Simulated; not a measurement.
# CH₃CuF₃OP: inputs that go wrong

Aim: try 3 inputs for CH₃CuF₃OP as typed, read how each ends, and find what has to change.

Computed with an electronic-structure code, Gaussian basis. Level: the settings change from run to run.

## 1. The relaxed structure

An earlier PBE0-D4 in a triple-zeta def2 set relaxation fixed the geometry.

SMILES `C[O][Cu-][P+](F)(F)F`, 10 atoms, charge 0, spin multiplicity 1.

Atoms are counted from 1 here; the program's logs count them from 0.

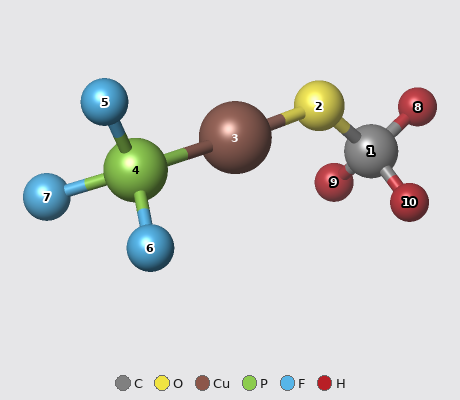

The structure; carbon grey, oxygen yellow, copper brown, phosphorus green, fluorine blue, hydrogen red; atoms are numbered from 1 in the order of the file.

Coordinates:

```xyz
10
charge 0, multiplicity 1
C     0.3490   -1.9572    1.4820
O     0.9390   -0.8654    0.8643
Cu    0.3109    0.3933   -0.1997
P    -0.3558    1.9199   -1.4585
F     0.5725    3.1296   -1.7310
F    -1.6464    2.6741   -1.0525
F    -0.7325    1.5571   -2.9168
H     1.0942   -2.4868    2.0925
H    -0.0552   -2.6881    0.7642
H    -0.4757   -1.6764    2.1555
```

## 2. Try 1

File in.yaml:

```yaml
crystal:
  periodic: [false, false, false]
  atoms:
    - {symbol: C, position_ang: [0.349005, -1.957233, 1.482013]}
    - {symbol: O, position_ang: [0.938992, -0.865417, 0.864291]}
    - {symbol: Cu, position_ang: [0.310880, 0.393251, -0.199713]}
    - {symbol: P, position_ang: [-0.355804, 1.919947, -1.458495]}
    - {symbol: F, position_ang: [0.572533, 3.129587, -1.731014]}
    - {symbol: F, position_ang: [-1.646422, 2.674060, -1.052499]}
    - {symbol: F, position_ang: [-0.732465, 1.557132, -2.916777]}
    - {symbol: D, position_ang: [1.094201, -2.486832, 2.092454]}
    - {symbol: H, position_ang: [-0.055172, -2.688134, 0.764219]}
    - {symbol: H, position_ang: [-0.475747, -1.676371, 2.155512]}
basis:
  gaussian: {orbitals: "6-31G*"}
total_charge: 1
magnetization: {spin_polarized: true, initial_magnetization: 1}
hamiltonian: {xc: {name: PBE0}, dispersion: d3bj}
output: {forces: true}
```

Launch:

```console
$ dft run in.yaml --threads 4 --pin off --events-out ev --progress --plain --max-ram 11315MiB
```

Output:

```text
Error: YAML parse error: error: line 11 column 16: `D` is not an element symbol (H … Og, case-exact)
  --> <input>:11:16
   |
 9 |     - {symbol: F, position_ang: [-1.646422, 2.674060, -1.052499]}
10 |     - {symbol: F, position_ang: [-0.732465, 1.557132, -2.916777]}
11 |     - {symbol: D, position_ang: [1.094201, -2.486832, 2.092454]}
   |                ^ `D` is not an element symbol (H … Og, case-exact)
12 |     - {symbol: H, position_ang: [-0.055172, -2.688134, 0.764219]}
13 |     - {symbol: H, position_ang: [-0.475747, -1.676371, 2.155512]}
   |
```

Run time: 0.05 s. Hardware: 4 threads of Arm Neoverse V2, shared host.

Diagnosis: Refused before any calculation. An element symbol is wrong. It also asks for charge 1 and multiplicity 2, another species or state than the molecule above. Cure: correct the symbol, and set charge and spin to those of the species named.

## 3. Try 2

File in.yaml:

```yaml
crystal:
  periodic: [false, false, false]
  atoms:
    - {symbol: C, position_ang: [0.427387, -2.021169, 1.532814]}
    - {symbol: O, position_ang: [0.844834, -1.042060, 0.897281]}
    - {symbol: Cu, position_ang: [0.118485, 0.337030, -0.255774]}
    - {symbol: P, position_ang: [-0.572243, 2.000757, -1.350879]}
    - {symbol: F, position_ang: [0.413083, 3.188935, -1.682919]}
    - {symbol: F, position_ang: [-1.786153, 2.747619, -1.004214]}
    - {symbol: F, position_ang: [-0.805609, 1.568970, -2.933418]}
    - {symbol: H, position_ang: [1.084019, -2.517303, 2.087436]}
    - {symbol: H, position_ang: [-0.191373, -2.845897, 0.855041]}
    - {symbol: H, position_ang: [-0.371816, -1.819324, 2.307631]}
basis:
  gaussian: {orbitals: cc-pVTZ}
magnetization: {spin_polarized: true, initial_magnetization: 4}
hamiltonian: {xc: {name: BHLYP}, dispersion: d4}
```

Launched as before.

Output:

```text
Functional definition: BHLYP
  name "BHLYP"
  cite "Becke, J. Chem. Phys. 98, 1372 (1993) doi:10.1063/1.464304"
  cite "Becke, Phys. Rev. A 38, 3098 (1988) doi:10.1103/PhysRevA.38.3098"
  cite "Lee, Yang & Parr, Phys. Rev. B 37, 785 (1988) doi:10.1103/PhysRevB.37.785"
  parameter a = 0.5
  exchange = (1 - a)*b88_x + a*exact_x
  correlation = lyp_c
2085 factors; their error is unknown
mean field evaluation 1: about -65198.5936 eV, gradient 4.5e1 eV
mean field evaluation 2: about -65182.6373 eV, gradient 1.2e2 eV
mean field evaluation 4: about -65205.6398 eV, gradient 1.1e1 eV
mean field evaluation 8: about -65206.4931 eV, gradient 4.5e-1 eV
mean field evaluation 16: about -65206.5326 eV, gradient 1.3e-1 eV
mean field evaluation 32: about -65207.0943 eV, gradient 2.0e-5 eV
mean field -65207.09431967 eV, -2396.3165172920 hartree, gradient 5.3e-6 eV, S^2 6.020986; 6 other end points of the search recorded, 0 dependent functions left out
reference -65207.09452099 eV, -2396.3165246903 hartree; 46, 42 occupied and 248, 252 virtual orbitals, 2085 factors
Total energy: -65207.36846314 eV, -2396.3265918784 hartree
```

It took 82 s on 4 threads of Arm Neoverse V2, shared host; peak memory 2.2 GiB.

**Diagnosis.** The run converged, but a converged run isn't a right one. The spin is set far too high for this molecule. Its coordinates are also moved off the relaxed structure (shortest distance 0.99 Å, against 1.10 Å), and have to be restored too. It asks for 4 unpaired electrons; the ground state has 0. Its energy belongs to an excited spin state, not the ground state. Fix: set initial_magnetization back to that of the ground state.

## 4. Try 3

File in.yaml:

```yaml
crystal:
  periodic: [false, false, false]
  atoms:
    - {symbol: C, position_ang: [0.512041, -2.048412, 1.130845]}
    - {symbol: O, position_ang: [0.859271, -0.809001, 0.807608]}
    - {symbol: Cu, position_ang: [0.308849, 0.323134, -0.009257]}
    - {symbol: P, position_ang: [-0.541128, 1.968468, -1.718980]}
    - {symbol: F, position_ang: [0.617878, 3.196891, -1.900212]}
    - {symbol: F, position_ang: [-1.644363, 2.571461, -1.084912]}
    - {symbol: F, position_ang: [-0.752215, 1.503929, -2.753354]}
    - {symbol: H, position_ang: [1.083726, -2.404082, 2.251195]}
    - {symbol: H, position_ang: [0.015800, -2.727443, 0.974187]}
    - {symbol: H, position_ang: [-0.498821, -1.612569, 2.018708]}
basis:
  gaussian: {orbitals: "6-31G*", fitting: {mean_field: def2-universal-jkfit}}
hamiltonian: {xc: {name: HF}}
correlation: {active_space: {window: {electrons: 3, orbitals: 2}}}
scf: {lower_state_search: full}
output: {forces: true}
```

The command is unchanged.

Output:

```text
Functional definition: HF
  name "HF"
  cite "Fock, Z. Phys. 61, 126 (1930) doi:10.1007/BF01340294"
  parent pbe
  exchange = exact_x
  correlation = 0
829 factors; integrals over basis functions are off by at most 2.5e-1 eV
mean field evaluation 1: about -65069.0565 eV, gradient 7.5e1 eV
mean field evaluation 2: about -65063.9178 eV, gradient 1.2e2 eV
mean field evaluation 4: about -65079.2974 eV, gradient 6.1e0 eV
mean field evaluation 8: about -65079.4192 eV, gradient 2.9e-1 eV
mean field evaluation 16: about -65053.1306 eV, gradient 8.5e1 eV
mean field evaluation 32: about -65078.8743 eV, gradient 1.4e1 eV
mean field -65079.41969927 eV, -2391.6245615332 hartree, gradient 1.5e-6 eV, S^2 0.000000; 3 other end points of the search recorded, 0 dependent functions left out
reference -65079.41969927 eV, -2391.6245615332 hartree; 44, 44 occupied and 92, 92 virtual orbitals, 829 factors
Error: 3 electrons in 2 orbitals form no window around the highest filled level of the reference
```

Wall time 2.9 s (4 threads of Arm Neoverse V2, shared host).

Diagnosis: It ended in an error. The active space doesn't fit the electrons. Its coordinates are also moved off the relaxed structure (shortest distance 0.86 Å, against 1.10 Å), and have to be restored too. To mend it, choose a window whose electrons and orbitals fit the reference.

## 5. How the tries ended

```tsv
try	level	ended	cause	time
1	PBE0/6-31G*	refused	an element symbol is wrong	0.05 s
2	BHLYP/cc-pVTZ	converged	the spin is set far too high for this molecule	82 s
3	HF/6-31G*	stopped by an error	the active space doesn't fit the electrons	2.9 s
```

In words: 1 refused, 1 converged, 1 stopped by an error. A refusal costs next to no computing time. The dangerous case is the input that converges on a wrong geometry, charge, spin, basis or grid: often only a look at the input shows it.
